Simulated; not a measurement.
# Magnetic state of GdPd3 from several starts, part 2 of 2

A self-consistent run ends on one state, which hangs on the start. Several orders of GdPd3 are therefore started and their energies compared.

Plane-wave spin-polarised DFT; first run at PBE with U = 6 eV on Gd f; each input names its own settings.

So far, largest site moment (μB): step 2 (run 1 (ferro +)) 7.03; step 3 (start 2: antiferro q=(0,1/2,1/2) +−) 7.02.

The database entry behind the starting cell differs from later determinations by our own check (about 0.3 % short), so it need not match the best structure at ambient conditions.

## Step 4: Order 3, typed as antiferro q=(1/2,1/2,1/2) +−

Level of this step: PBE with U = 6 eV on Gd f; plane-wave spin-polarised DFT, collinear, default PAW files, self-consistent single point.

A self-consistent run from these starting moments shows which magnetic state they lead to.

The cell is doubled to 8 atoms to hold this order.

This run holds the same structure in another cell (a 4.080 → 8.160 Å, b 8.160 → 5.770 Å, α 45.0 → 60.0°, β 90.0 → 45.0°, γ 90.0 → 45.0°).

input.yaml

```yaml
crystal:
  lattice:
    - [8.16, 0.0, 0.0]
    - [4.08, 4.08, 0.0]
    - [4.08, 0.0, 4.08]
  atoms:
    - { symbol: Gd, position: [0.0, 0.0, 0.0], spin: 7.0 }
    - { symbol: Gd, position: [0.5, 0.0, 0.0], spin: -7.0 }
    - { symbol: Pd, position: [0.5, 0.5, 0.5] }
    - { symbol: Pd, position: [0.0, 0.5, 0.5] }
    - { symbol: Pd, position: [0.0, 0.0, 0.5] }
    - { symbol: Pd, position: [0.5, 0.0, 0.5] }
    - { symbol: Pd, position: [0.0, 0.5, 0.0] }
    - { symbol: Pd, position: [0.5, 0.5, 0.0] }
magnetization:
  spin_polarized: true
kpoints:
  mp_grid: { grid: [5, 10, 10] }
hamiltonian:
  xc: pbe
  hubbard: { sites: [{ species: Gd, l: f, u_eff: 6.0 }] }
scf:
  occupations: { method: fermi_dirac, width: 0.05 }
  lower_state_search: "off"
checkpoint:
  write: ground.run
  compress: false
  write_wavefunctions: false
  write_every: 100000
```

On the command line:

```sh
$ dft run input.yaml --threads 2 --pin off --max-ram 5120MiB --backend cpu --events-out ev --progress --plain --runs-dir out
```

Numbers of over 12 decimals in the logs are rounded to 6 here.

Log:

```text
[...]
Crystal: 8 atoms, lattice volume = 135.835 Å³
Basis set: ecut = 420 eV, 2685 PW (Γ)
Bands: 95, of which v1, the nominal top of the filled ones, is band 72 counted from 1 (71 counted from 0)
Symmetry: 48 space group operations
[...]
k-points: 28 of 500
[...]
Starting moments: Σ|m| = 14 μB on 2 of 8 sites
[...]
Free energy (F): -60507.696804 eV
[...]
Internal energy: -60507.672728 eV  (E = F + TS)
E sigma→0 (E₀):  -60507.684766 eV
Entropy (-TS):   -0.024076 eV (-3.010 meV/atom)
Fermi energy:    18.901846 eV
[...]
Occupation matrices written to <dir>
[key lines of the parts left out:]
SCF converged after 14 iterations
Magnetization: 0.0000 μB (72.0000 up, 72.0000 down)
```

Run time: 20 s. Hardware: 2 threads of Arm Neoverse V1, shared host; peak memory 0.9 GiB; 39 s of CPU time.

Site moment by atom:

| atom | site moment (μB) |
| --- | --- |
| Gd1 | 7.02 |
| Gd2 | -7.02 |
| Pd3 | 0.00 |
| Pd4 | 0.00 |
| Pd5 | 0.00 |
| Pd6 | 0.00 |
| Pd7 | 0.00 |
| Pd8 | 0.00 |

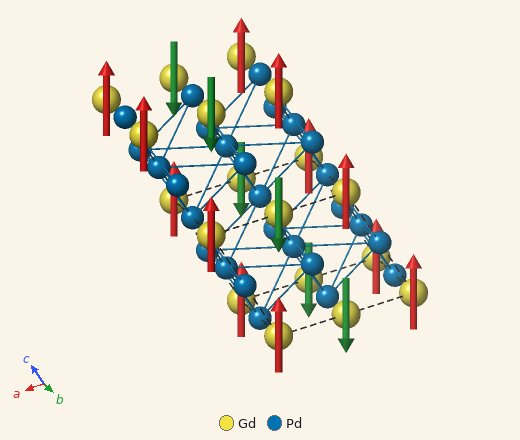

Site moment as arrows, the longest 7.02 μB. Up and down stand for the sign. Arrows give size and sign along the axis of quantisation, drawn up and down the page. The two directions have two colours. 1×1×2 cells are drawn. Some periodic images of atoms are drawn too.

The run ends antiferromagnetic, with moments up to 7.02 μB, 0.124 meV an atom above the first run in free energy.

## Step 5: Start 4: antiferro q=(0,0,1/2) +−

This order needs a doubled cell of 8 atoms.

This run holds the same structure in another cell (a 8.160 → 4.080 Å, b 5.770 → 4.080 Å, c 5.770 → 8.160 Å, α 60.0 → 90.0°, β 45.0 → 90.0°, γ 45.0 → 90.0°).

input.yaml, the sections that differ from step 4:

```yaml
crystal:
  lattice:
    - [4.08, 0.0, 0.0]
    - [0.0, 4.08, 0.0]
    - [0.0, 0.0, 8.16]
  atoms:
    - { symbol: Gd, position: [0.0, 0.0, 0.0], spin: 7.0 }
    - { symbol: Gd, position: [0.0, 0.0, 0.5], spin: -7.0 }
    - { symbol: Pd, position: [0.0, 0.5, 0.25] }
    - { symbol: Pd, position: [0.0, 0.5, 0.75] }
    - { symbol: Pd, position: [0.5, 0.0, 0.25] }
    - { symbol: Pd, position: [0.5, 0.0, 0.75] }
    - { symbol: Pd, position: [0.5, 0.5, 0.0] }
    - { symbol: Pd, position: [0.5, 0.5, 0.5] }
kpoints:
  mp_grid: { grid: [10, 10, 5] }
# magnetization, hamiltonian, scf, checkpoint: as in step 4
```

Log:

```text
[...]
Crystal: 8 atoms, lattice volume = 135.835 Å³
Basis set: ecut = 420 eV, 2699 PW (Γ)
Bands: 95, of which v1, the nominal top of the filled ones, is band 72 counted from 1 (71 counted from 0)
Symmetry: 16 space group operations
[...]
k-points: 63 of 500
[...]
Starting moments: Σ|m| = 14 μB on 2 of 8 sites
[...]
Free energy (F): -60507.691349 eV
[...]
Internal energy: -60507.667059 eV  (E = F + TS)
E sigma→0 (E₀):  -60507.679204 eV
Entropy (-TS):   -0.024290 eV (-3.036 meV/atom)
Fermi energy:    18.912207 eV
[...]
Occupation matrices written to <dir>
[key lines of the parts left out:]
SCF converged after 14 iterations
Magnetization: 0.0000 μB (72.0000 up, 72.0000 down)
```

It took 48 s on 2 threads; peak memory 1.4 GiB.

The run ends antiferromagnetic, with moments up to 7.02 μB, 0.806 meV an atom above the first run in free energy.

## Step 6: Energies of the orders

Lowest of the starts tried; no proof of the ground state. Ranking, by row:

| typed order | final state | order kept | energy over the lowest (meV an atom) | energy (meV a magnetic atom) | largest moment (μB) | net moment (μB a cell) | atoms |
| --- | --- | --- | --- | --- | --- | --- | --- |
| ferro + | ferromagnetic | yes | 0 | 0 | 7.028 | 7.105 | 4 |
| antiferro q=(1/2,1/2,1/2) +- | antiferromagnetic | yes | 0.124 | 0.497 | 7.025 | 0 | 8 |
| antiferro q=(0,1/2,1/2) +- | antiferromagnetic | yes | 0.544 | 2.175 | 7.023 | 0 | 8 |
| antiferro q=(0,0,1/2) +- | antiferromagnetic | yes | 0.806 | 3.224 | 7.021 | 0 | 8 |

## Step 7: Against a Heisenberg model

Couplings from a run on the lowest state (constrained moments), the nearest shells, then any above a tenth of the largest J:

| pair | distance (Å) | mean J (meV) | range within the shell (meV) |
| --- | --- | --- | --- |
| Gd–Gd | 4.08 | -0.156 | 0 |
| Gd–Gd | 5.77 | 0.0631 | 0 |
| Gd–Gd | 7.07 | 0.0473 | 0 |
| Gd–Gd | 8.16 | 0.00843 | 0 |
| Gd–Gd | 9.12 | 0.0160 | 0 |

With E = −Σ J e·e over ordered pairs, summed pair by pair out to 9.99 Å, the orders cost (meV a magnetic atom):

| typed order | self-consistent | from the couplings |
| --- | --- | --- |
| ferro + | 0.0 | 0.0 |
| antiferro q=(1/2,1/2,1/2) +- | 0.5 | -0.3 |
| antiferro q=(0,1/2,1/2) +- | 2.2 | 0.4 |
| antiferro q=(0,0,1/2) +- | 3.2 | 1.5 |

## Step 8: What came out

| Quantity | Value |
| --- | --- |
| lowest state found | ferromagnetic (typed ferro +) |
| largest site moment in that state | 7.03 μB |
| net moment a cell in that state | 7.11 μB |
| next state | antiferromagnetic, 0.497 meV a magnetic atom higher |

In words: Of the runs that finished, the ferromagnetic state from the start «ferro +» lies lowest, with moments up to 7.03 μB, 0.50 meV a magnetic atom below the next, an antiferromagnetic state. The two lowest states lie so close that the mesh, the functional or spin–orbit coupling could swap them. The moments on Gd change by no more than 1 % between the orders, so they keep their size. The couplings rank the orders otherwise than the self-consistent runs; why was not tested. These are free energies at a smearing of 0.05 eV; extrapolated to zero width the step to the next state is 1.88 meV a magnetic atom.

**Limits.** Only free energies at a smearing of 0.05 eV are compared; with states at the Fermi level the differences shift at zero width. Only 4 distinct collinear end states were compared; further patterns, canted and longer-period orders are not in the ranking. The cell is a database entry; whether it is the phase that this substance takes at low temperature was not checked, so the results belong to this structure alone. The program's own search for lower states was off in the run that this rests on. The 4f shell is half filled, so it carries no orbital moment to first order.

[Logs and program files are shortened in this print: banners, set-up blocks, solver, clock and traceback lines can be left out without a mark of their own.]

[Logs are printed without paths, hosts, clocks, repeated set-up lines and the standing remarks that a program may print on its own settings, such as how far it seeks lower states.]

[Hosts, paths, dates, database ids (printed as entryN), source tags and the programs' standing remarks are cut or masked in the printed files.]

[Where a cell is said to come from a database of computed structures, the database is the Materials Project.]
